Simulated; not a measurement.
# Simulated XPS, UPS and emission spectra of NiSb, part 2 of 4

What would valence photoemission of NiSb look like, and what sets its shape?

DFT, PBE, plane-wave PAW, default files, scalar-relativistic (the session's first sound run).

So far. Step 2 (Self-consistent run, DOS and bands): At this lattice the functional leaves a pressure of 3.8 GPa, which widens the bands against the functional's own equilibrium. The starting moments died away, so the state found is non-magnetic. At the Fermi level the DOS is 1.93 states/eV a cell, and on the broadened curves Ni 3d holds 50 % of the total there.

The database entry behind the starting cell differs from later determinations by our own check (c about 0.3 % short), so it need not match the best structure at ambient conditions.

## (3) With spin–orbit coupling

This step: DFT, PBE, plane-wave PAW, default files, with spin-orbit coupling.

Spin–orbit coupling splits and shifts levels of heavy atoms, so the bands are solved again with spinors.

The input, input.yaml:

```yaml
crystal:
  lattice:
    - [3.928, 0.0, 0.0]
    - [-1.964, 3.4017477861, 0.0]
    - [0.0, 0.0, 5.12]
  atoms:
    - { symbol: Sb, position: [0.6666666667, 0.3333333333, 0.75] }
    - { symbol: Sb, position: [0.3333333333, 0.6666666667, 0.25] }
    - { symbol: Ni, position: [0.0, 0.0, 0.5], spin: 1.0, spin_axis: [0, 0, 1] }
    - { symbol: Ni, position: [0.0, 0.0, 0.0], spin: 1.0, spin_axis: [0, 0, 1] }
magnetization:
  noncollinear: true
  spin_orbit: true
kpoints:
  mp_grid: { grid: [12, 12, 8] }
  band_path:
    path:
      - [[0.0, 0.0, 0.0], [0.5, 0.0, 0.0], [0.333333, 0.333333, 0.0], [0.0, 0.0, 0.0], [0.0, 0.0, 0.5], [0.5, 0.0, 0.5], [0.333333, 0.333333, 0.5], [0.0, 0.0, 0.5]]
      - [[0.5, 0.0, 0.5], [0.5, 0.0, 0.0]]
      - [[0.333333, 0.333333, 0.5], [0.333333, 0.333333, 0.0]]
    npoints: 10
scf:
  occupations: { method: fermi_dirac, width: 0.05 }
  n_extra_bands: 24
hamiltonian:
  xc: pbe
  pseudopotentials: { kind: paw_fr }
output:
  forces: true
  stress: true
  dos:
    projected: true
    de: 0.05
    e_range: [-36, 12]
    nscf_kmesh: { grid: [18, 18, 12] }
    method: { smearing: { sigma: 0.08, scheme: gaussian } }
  fatbands: true
```

Command:

```
> dft run input.yaml --threads 2 --pin off --max-ram 4096MiB --backend cpu --events-out ev --progress --plain --runs-dir out
```

Numbers of over 12 decimals in the logs are rounded to 6 here.

The program printed:

```text
Warning: output.stress: scf.convergence.dr2_threshold = 1e-7 eV (the SCF's general default) is looser than the 4e-10 eV advised for a printed stress (1e-10 eV for each atom of the cell: 4). What an SCF threshold leaves in a stress goes as its square root, and in the free energy as the threshold itself, and one threshold admits the most on a small cell: [figures from the program's tests cut] Set scf.convergence.dr2_threshold to 4e-10 eV or tighter. The threshold is an SCF's pass mark: one that does not reach it within its budget of iterations ends unconverged, or closes short of it on a stop that the run arms, and scf.convergence.dr2_threshold's page says what that costs each kind of run
[...]
Crystal: 4 atoms, lattice volume = 68.414 Å³
Basis set: ecut = 420 eV, 1385 PW (Γ), exchange–correlation on 54×54×72 points (8 copies of the dense FFT grid, shifted against one another)
Bands: 90, of which v1, the nominal top of the filled ones, is band 66 counted from 1 (65 counted from 0)
Symmetry: 12 space group operations + 12 with time reversal
[...]
k-points: 95 of 1152 (time reversal used)
Projection manifold: j_resolved (fully-relativistic pseudo-atomic orbitals)
[...]
Starting moments: Σ|m| = 2 μB on 2 of 4 sites
[...]
SCF iter   1: F=—  HF=-24657.547164 eV  |F-HF|=—  |Δ(HF+E_count)|=         —  Δρ=1.76e-1  dr2=2.00e1  dr2_m=2.60e0  ethr=3.10e-3  |M|=2.22e-1 ∫|m|=3.56e-1 μB  |m|>n=0.0e0 m-floor=0.0e0 τ_xc=6.4e-16 mc-row=0.0e0  β_m=0.30  ⟨swp⟩=6.8  Hψ=40652  notcnv=0  defer=843
[...]
spin=Noncollinear: Kerker preconditioning applied to the charge; magnetization (m_x, m_y, m_z) channels mix plain (no charge-response kernel on spin).
SCF iter   2: F=—  HF=-24655.546464 eV  |F-HF|=—  |Δ(HF+E_count)|=    2.00e0  Δρ=7.80e-2  dr2=1.36e0  dr2_m=9.55e-1  ethr=3.10e-3  |M|=3.41e-1 ∫|m|=5.06e-1 μB  |m|>n=0.0e0 m-floor=0.0e0 τ_xc=1.8e-5 mc-row=0.0e0  β_m=0.30  ⟨swp⟩=3.0  Hψ=17213  notcnv=0  defer=1529
[...]
SCF iter   6: F=—  HF=-24654.847812 eV  |F-HF|=—  |Δ(HF+E_count)|=   2.42e-2  Δρ=2.95e-2  dr2=1.24e-1  dr2_m=1.36e-1  ethr=9.50e-5  |M|=1.98e-1 ∫|m|=3.04e-1 μB  |m|>n=0.0e0 m-floor=0.0e0 τ_xc=4.2e-5 mc-row=0.0e0  β_m=0.30  ⟨swp⟩=2.3  Hψ=11085  notcnv=0  defer=1468
[...]
spin-set hold released at iteration 6 (site moments contracting): the magnetisation degrees of freedom join the quasi-Newton model from the next iteration; the mixer history was flushed
SCF iter   7: F=—  HF=-24654.845697 eV  |F-HF|=—  |Δ(HF+E_count)|=   2.12e-3  Δρ=2.65e-2  dr2=1.44e-2  dr2_m=1.10e-1  ethr=9.50e-5  |M|=1.39e-1 ∫|m|=2.39e-1 μB  |m|>n=0.0e0 m-floor=0.0e0 τ_xc=3.6e-5 mc-row=0.0e0  β_m=0.53  ⟨swp⟩=2.0  Hψ=10005  notcnv=0  defer=1468
[...]
SCF iter  16: F=-24654.865097 eV  HF=-24654.865097 eV  |F-HF|=1.82e-11  |Δ(HF+E_count)|=  5.82e-10  Δρ=2.83e-7  dr2=4.66e-11  dr2_m=5.40e-12  ethr=1.86e-12  |M|=8.32e-8 ∫|m|=2.12e-6 μB  |m|>n=0.0e0 m-floor=0.0e0 τ_xc=2.3e-14 mc-row=0.0e0  ⟨swp⟩=2.2  Hψ=15215  notcnv=0
[...]
SCF 1 converged in 16 iterations: F = -24654.865097 eV  dr2 = 4.66e-11
[...]
NSCF: frozen V_eff on 93 k-points
[...]
SCF converged after 16 iterations
Magnetization: |M| = 0.0000 μB,  M = (-0.0000, -0.0000, -0.0000) μB
Absolute magnetization: 0.0000 μB (∫|m|, with the PAW one-centre terms)
  site 0: m = (-0.0000, -0.0000, -0.0000) μB, |m| = 0.0000 μB  (R = 1.07 Å)
  site 1: m = (+0.0000, +0.0000, -0.0000) μB, |m| = 0.0000 μB  (R = 1.07 Å)
  site 2: m = (+0.0000, -0.0000, +0.0000) μB, |m| = 0.0000 μB  (R = 1.06 Å)
  site 3: m = (-0.0000, +0.0000, +0.0000) μB, |m| = 0.0000 μB  (R = 1.06 Å)
Free energy (F): -24654.865097 eV
[...]
Internal energy: -24654.850229 eV  (E = F + TS)
E sigma→0 (E₀):  -24654.857663 eV
Entropy (-TS):   -0.014868 eV (-3.717 meV/atom)
Fermi energy:    15.327061 eV
[...]
--- Stress (GPa, compression-positive) ---
        4.058230       0.000000       0.000000
       -0.000000       4.058230       0.000000
        0.000000       0.000000       3.394141
  P = ⅓ Tr σ = 3.8369 GPa (38.369 kbar)
--- Band table (eV; the first three rows and the last of 95) ---
  k-point 0: bands = [... 62 lower, 15.5910, 15.5910, 16.1153, 16.1153, 17.6764, 17.6764, 17.9441, 17.9441, ... 20 higher]
  k-point 1: bands = [... 62 lower, 15.7864, 15.7864, 16.2927, 16.2927, 17.6638, 17.6638, 17.9419, 17.9419, ... 20 higher]
  k-point 2: bands = [... 62 lower, 16.2097, 16.2097, 16.7113, 16.7113, 17.6122, 17.6122, 17.8930, 17.8930, ... 20 higher]
  k-point 94: bands = [... 62 lower, 13.9306, 13.9306, 14.0044, 14.0044, 14.0667, 14.0667, 19.4571, 19.4571, ... 20 higher]
```

Run time: 9.8 min. Hardware: 2 threads of Arm Neoverse V1, shared host; peak memory 1.5 GiB.

Numbers from this step:

- free energy: -24654.8651 eV
- energy at zero smearing: -24654.8577 eV
- smearing term TS: 0.01487 eV
- Fermi energy: 15.33 eV
- symmetry operations: 12
- pressure: 3.837 GPa
- share of occupied states in no projected shell: 0.0094 of the occupied states in the window
- DOS at the Fermi level: 1.961 states/eV/cell

Electronic bands along the path, in eV, zero at the Fermi level; # counts the bands kept:

| point | #25 | #26 | #27 | #28 | #29 | #30 | #31 | #32 |
| --- | --- | --- | --- | --- | --- | --- | --- | --- |
| Γ | -0.02 | -0.02 | 0.28 | 0.28 | 0.80 | 0.80 | 2.36 | 2.36 |
| M | -1.59 | -1.59 | -1.40 | -1.40 | -1.30 | -1.30 | -0.34 | -0.34 |
| K | -1.40 | -1.40 | -1.31 | -1.31 | -0.65 | -0.65 | -0.56 | -0.56 |
| Γ | -0.02 | -0.02 | 0.28 | 0.28 | 0.80 | 0.80 | 2.36 | 2.36 |
| A | 0.23 | 0.23 | 0.23 | 0.23 | 1.91 | 1.91 | 1.91 | 1.91 |
| L | -1.77 | -1.77 | -1.77 | -1.77 | 0.19 | 0.19 | 0.19 | 0.19 |
| H | -1.41 | -1.41 | -1.38 | -1.38 | -1.31 | -1.31 | -1.25 | -1.25 |
| A | 0.23 | 0.23 | 0.23 | 0.23 | 1.91 | 1.91 | 1.91 | 1.91 |
| jump to L | -1.77 | -1.77 | -1.77 | -1.77 | 0.19 | 0.19 | 0.19 | 0.19 |
| M | -1.59 | -1.59 | -1.40 | -1.40 | -1.30 | -1.30 | -0.34 | -0.34 |
| jump to H | -1.41 | -1.41 | -1.38 | -1.38 | -1.31 | -1.31 | -1.25 | -1.25 |
| K | -1.40 | -1.40 | -1.31 | -1.31 | -0.65 | -0.65 | -0.56 | -0.56 |

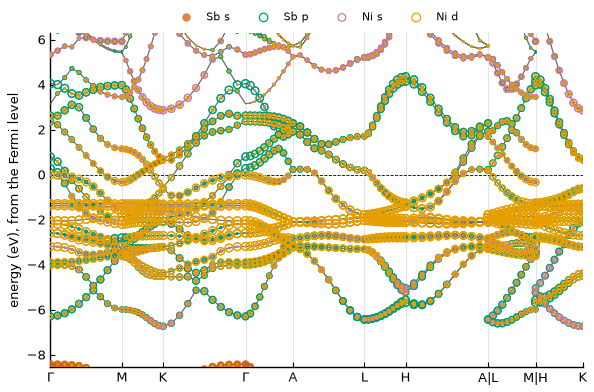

Electronic bands along the path; dots are coloured as in the legend, and their area grows with the weight.

Maxima picked by a test of local sharpness, so broad peaks and shoulders can be missing; peaks within 0.45 eV of a curve's cut are left out. Valence peaks, by row:

| photon energy (eV) | binding energy (eV) | height (% of the maximum within 13 eV) | main shell | its share (%) |
| --- | --- | --- | --- | --- |
| 21.2 | 5.4 | 49.35 | Sb 5p | 93.57 |
| 21.2 | 2.85 | 100 | Sb 5p | 64.98 |
| 100 | 28.85 | 45.19 | Sb 4d | 99.88 |
| 100 | 1.95 | 100 | Ni 3d | 99.69 |
| 1487 | 28.85 | 522.3 | Sb 4d | 99.98 |
| 1487 | 9.7 | 25.55 | Sb 5s | 79.22 |
| 1487 | 1.95 | 100 | Ni 3d | 90.58 |
| 5950 | 28.85 | 378.7 | Sb 4d | 99.92 |
| 5950 | 9.7 | 100 | Sb 5s | 90.8 |
| 5950 | 5.5 | 55.01 | Sb 5p | 65.03 |
| 5950 | 2.95 | 73.13 | Sb 5p | 70.37 |

Spectra as before, but with a recipe of its own (widths, and in some runs the light), which changes peak heights and what is resolved: Gaussian 0.6 eV, Lorentzian 0.2 eV plus 0.05 times the binding energy, linear light, analyser at 0°, Fermi edge at 300 K; some photon energies differ too.

The two runs compared:

| quantity | this run | base run | difference |
| --- | --- | --- | --- |
| DOS at the Fermi level (states/eV/cell) | 1.9606 | 1.9261 | 0.0345 |

The starting moments have collapsed: the run ends non-magnetic.

## (4) Antiparallel moments

This step: DFT, PBE, plane-wave PAW, default files, scalar-relativistic.

The spectrum can hang on the magnetic order, so an antiparallel start is tried.

input.yaml, as its differences from that of step 3:

```diff
@@ -8,7 +8,6 @@
     - { symbol: Sb, position: [0.3333333333, 0.6666666667, 0.25] }
-    - { symbol: Ni, position: [0.0, 0.0, 0.5], spin: 1.0, spin_axis: [0, 0, 1] }
-    - { symbol: Ni, position: [0.0, 0.0, 0.0], spin: 1.0, spin_axis: [0, 0, 1] }
+    - { symbol: Ni, position: [0.0, 0.0, 0.5], spin: 1.0 }
+    - { symbol: Ni, position: [0.0, 0.0, 0.0], spin: -1.0 }
 magnetization:
-  noncollinear: true
-  spin_orbit: true
+  spin_polarized: true
 kpoints:
@@ -23,6 +22,6 @@
   occupations: { method: fermi_dirac, width: 0.05 }
-  n_extra_bands: 24
+  n_extra_bands: 12
 hamiltonian:
   xc: pbe
-  pseudopotentials: { kind: paw_fr }
+  pseudopotentials: { kind: paw }
 output:
@@ -35,3 +34,2 @@
     nscf_kmesh: { grid: [18, 18, 12] }
-    method: { smearing: { sigma: 0.08, scheme: gaussian } }
   fatbands: true
```

The program printed:

```text
[...]
Crystal: 4 atoms, lattice volume = 68.414 Å³
Basis set: ecut = 420 eV, 1385 PW (Γ), exchange–correlation on 54×54×72 points (8 copies of the dense FFT grid, shifted against one another)
Bands: 45, of which v1, the nominal top of the filled ones, is band 33 counted from 1 (32 counted from 0)
Symmetry: 12 space group operations
[...]
k-points: 131 of 1152
[...]
Starting moments: Σ|m| = 2 μB on 2 of 4 sites
Starting magnetic order: altermagnet, g-wave, bulk spin-momentum locking; spin-degenerate planes through Γ normal to [0 0 1], [1 -1 0], [1 2 0], [2 1 0] of the run's lattice
[...]
SCF iter  14: F=-24649.438317 eV  HF=-24649.438317 eV  |F-HF|=3.00e-8  |Δ(HF+E_count)|=   1.94e-9  Δρ=3.69e-6 (↑3.69e-6 ↓3.65e-6)  dr2=2.96e-8  dr2_m=2.88e-13  M=-0.000 μB ∫|m|=0.000 μB  ethr=2.83e-11  ⟨swp⟩=8.7  Hψ=54271  notcnv=0
SCF 1 converged in 14 iterations: F = -24649.438317 eV  dr2 = 2.96e-8
[...]
SCF converged after 14 iterations
Magnetization: -0.0000 μB (33.0000 up, 33.0000 down)
Absolute magnetization: 0.0000 μB (∫|ρ↑−ρ↓|, with the PAW one-centre terms)
[...]
Per-site moments (μB) at R_I (Å): [(8.86292397100932e-9, 1.074201), (8.862924013193354e-9, 1.074201), (-1.92713732693633e-7, 1.056), (1.4878287759565378e-7, 1.056)]
Free energy (F): -24649.438317 eV
[...]
Internal energy: -24649.423709 eV  (E = F + TS)
E sigma→0 (E₀):  -24649.431013 eV
Entropy (-TS):   -0.014608 eV (-3.652 meV/atom)
Fermi energy:    15.339619 eV
[...]
--- Forces (eV/Å), atoms counted from 1 ---
  atom   1  Sb    -0.00000000     0.00000000     0.00001120
  atom   2  Sb     0.00000000    -0.00000000    -0.00001120
  atom   3  Ni    -0.00000000     0.00000000     0.00000000
  atom   4  Ni     0.00000000     0.00000000     0.00000000
  max |Σ_I F_I| component: 2.31e-18 eV/Å
--- Stress (GPa, compression-positive) ---
        4.028658      -0.000000       0.000000
        0.000000       4.028658       0.000000
        0.000000       0.000000       3.382908
  P = ⅓ Tr σ = 3.8134 GPa (38.134 kbar)
--- Band table (eV; the first three rows and the last of 262) ---
  k-point 0 ↑: bands = [... 29 lower, 13.9908, 15.3040, 15.8921, 15.8921, 17.8200, 17.8200, 18.4606, 19.3600, ... 8 higher]
  k-point 1 ↑: bands = [... 29 lower, 13.8820, 15.2221, 16.0782, 16.0782, 17.8124, 17.8124, 18.6184, 18.8760, ... 8 higher]
  k-point 2 ↑: bands = [... 29 lower, 13.6638, 15.0546, 16.5080, 16.5080, 17.7746, 17.7746, 17.8421, 19.0638, ... 8 higher]
  k-point 130 ↓: bands = [... 29 lower, 13.3112, 13.9131, 13.9131, 14.0364, 14.0364, 19.5952, 19.5952, 22.6977, ... 8 higher]
```

The job ended after 2.5 min (2 threads; peak memory 1.2 GiB; 4.9 min of CPU time).

This step gave:

```
free energy                                    : -24649.4383 eV
energy at zero smearing                        : -24649.4310 eV
smearing term TS                               : 0.01461 eV
Fermi energy                                   : 15.34 eV
pressure                                       : 3.813 GPa
share of occupied states in no projected shell : 0.0095 of the occupied states in the window
DOS at the Fermi level                         : 1.926 states/eV/cell
```

Electronic bands along the path, in eV, zero at the Fermi level; # counts the bands kept:

| point | up #13 | up #14 | up #15 | up #16 | down #13 | down #14 | down #15 | down #16 |
| --- | --- | --- | --- | --- | --- | --- | --- | --- |
| Γ | -0.02 | 0.57 | 0.57 | 2.50 | -0.02 | 0.57 | 0.57 | 2.50 |
| M | -1.60 | -1.40 | -1.32 | -0.35 | -1.60 | -1.40 | -1.32 | -0.35 |
| K | -1.36 | -1.36 | -0.61 | -0.61 | -1.36 | -1.36 | -0.61 | -0.61 |
| Γ | -0.02 | 0.57 | 0.57 | 2.50 | -0.02 | 0.57 | 0.57 | 2.50 |
| A | 0.25 | 0.25 | 2.08 | 2.08 | 0.25 | 0.25 | 2.08 | 2.08 |
| L | -1.82 | -1.82 | 0.19 | 0.19 | -1.82 | -1.82 | 0.19 | 0.19 |
| H | -1.41 | -1.41 | -1.29 | -1.29 | -1.41 | -1.41 | -1.29 | -1.29 |
| A | 0.25 | 0.25 | 2.08 | 2.08 | 0.25 | 0.25 | 2.08 | 2.08 |
| jump to L | -1.82 | -1.82 | 0.19 | 0.19 | -1.82 | -1.82 | 0.19 | 0.19 |
| M | -1.60 | -1.40 | -1.32 | -0.35 | -1.60 | -1.40 | -1.32 | -0.35 |
| jump to H | -1.41 | -1.41 | -1.29 | -1.29 | -1.41 | -1.41 | -1.29 | -1.29 |
| K | -1.36 | -1.36 | -0.61 | -0.61 | -1.36 | -1.36 | -0.61 | -0.61 |

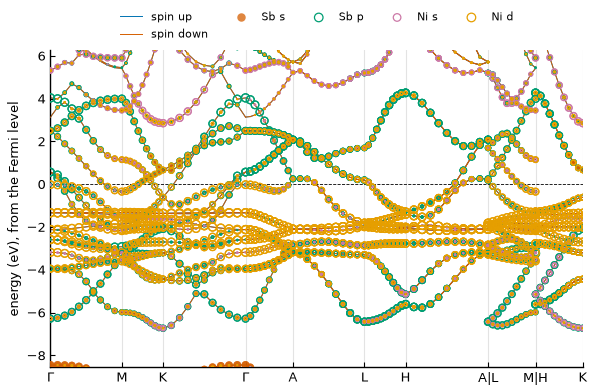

Electronic bands along the path; the two colours are the two spins; dots are coloured as in the legend, and their area grows with the weight.

Simulated valence spectra by photon energy, shown to 13 eV, since a deeper line would dwarf them at some energies; the 100 % can be that line's tail at the edge; this run's widths, added to any smearing of the DOS itself: Gaussian 0.45 eV, Lorentzian 0.05 eV. Table of intensity by binding energy, zero at the Fermi level; values in % of the maximum within 13 eV:

| binding energy (eV) | 21.2 eV | 100 eV | 900 eV | 1486.7 eV | 9251.7 eV |
| --- | --- | --- | --- | --- | --- |
| 0 | 16.2 | 7.56 | 9.20 | 11.6 | 13.4 |
| 2 | 95.4 | 98.8 | 98.8 | 98.8 | 19.0 |
| 4 | 46.8 | 15.2 | 20.3 | 27.7 | 35.1 |
| 6 | 29.1 | 2.42 | 7.37 | 14.6 | 34.1 |
| 8 | 0.205 | 0.0771 | 0.182 | 0.335 | 1.04 |
| 10 | 4.66 | 1.48 | 7.63 | 17.3 | 73.7 |
| 12 | - | 0.310 | 2.42 | 5.67 | 23.3 |

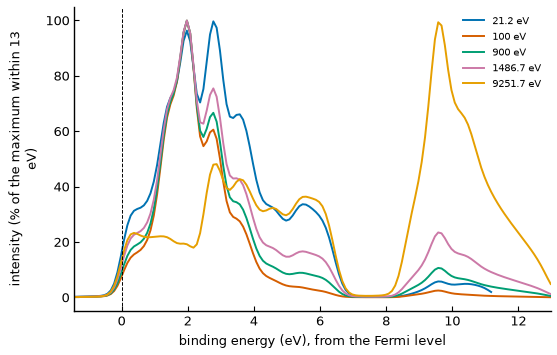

Intensity against binding energy.

Maxima picked by a test of local sharpness, so broad peaks and shoulders can be missing; peaks within 0.45 eV of a curve's cut are left out. Valence peaks, by row:

| photon energy (eV) | binding energy (eV) | height (% of the maximum within 13 eV) | main shell | its share (%) |
| --- | --- | --- | --- | --- |
| 21.2 | 9.6 | 5.816 | Sb 5p | 68.25 |
| 21.2 | 5.5 | 33.72 | Sb 5p | 90.96 |
| 21.2 | 3.55 | 66.3 | Sb 5p | 62.8 |
| 21.2 | 2.8 | 100 | Ni 3d | 53.17 |
| 21.2 | 2 | 96.37 | Ni 3d | 91.99 |
| 100 | 29.25 | 179.6 | Sb 4d | 99.91 |
| 100 | 2.75 | 60.84 | Ni 3d | 99.29 |
| 100 | 2 | 100 | Ni 3d | 99.85 |
| 900 | 29.25 | 1541 | Sb 4d | 99.98 |
| 900 | 9.6 | 10.71 | Sb 5s | 77.14 |
| 900 | 5.4 | 8.933 | Sb 5p | 48.21 |
| 900 | 2.75 | 66.83 | Ni 3d | 88.82 |
| 900 | 2 | 100 | Ni 3d | 98.12 |
| 1487 | 29.25 | 2624 | Sb 4d | 99.99 |
| 1487 | 9.6 | 23.61 | Sb 5s | 84.33 |
| 1487 | 5.45 | 16.65 | Sb 5p | 62.59 |
| 1487 | 2.75 | 75.52 | Ni 3d | 76.76 |
| 1487 | 2 | 100 | Ni 3d | 95.82 |
| 9252 | 29.25 | 1106 | Sb 4d | 99.94 |
| 9252 | 9.6 | 100 | Sb 5s | 94.26 |
| 9252 | 5.55 | 36.43 | Sb 5p | 66.38 |
| 9252 | 4.55 | 32.33 | Sb 5p | 65.33 |
| 9252 | 3.6 | 42.77 | Sb 5p | 77.13 |
| 9252 | 2.85 | 48.47 | Sb 5p | 75.72 |
| 9252 | 0.35 | 23.31 | Sb 5p | 58.75 |

Spectra as before, but with a recipe of its own (widths, and in some runs the light), which changes peak heights and what is resolved: Gaussian 0.45 eV, Lorentzian 0.05 eV plus 0 times the binding energy, unpolarised light, analyser at 90°, Fermi edge at 300 K; some photon energies differ too.

[end of part 2 of 4]

[Logs are printed without paths, hosts, clocks, repeated set-up lines and the standing remarks that a program may print on its own settings, such as how far it seeks lower states.]

[Hosts, paths, dates, database ids (printed as entryN), source tags and the programs' standing remarks are cut or masked in the printed files.]

[Maps of the electrostatic potential energy from the program leave out the sawtooth potential of an applied field or a dipole correction, so their vacuum need not be flat; work functions include it.]

[Peak lists hold at most the 14 tallest peaks of each spectrum; further lines can be left out.]
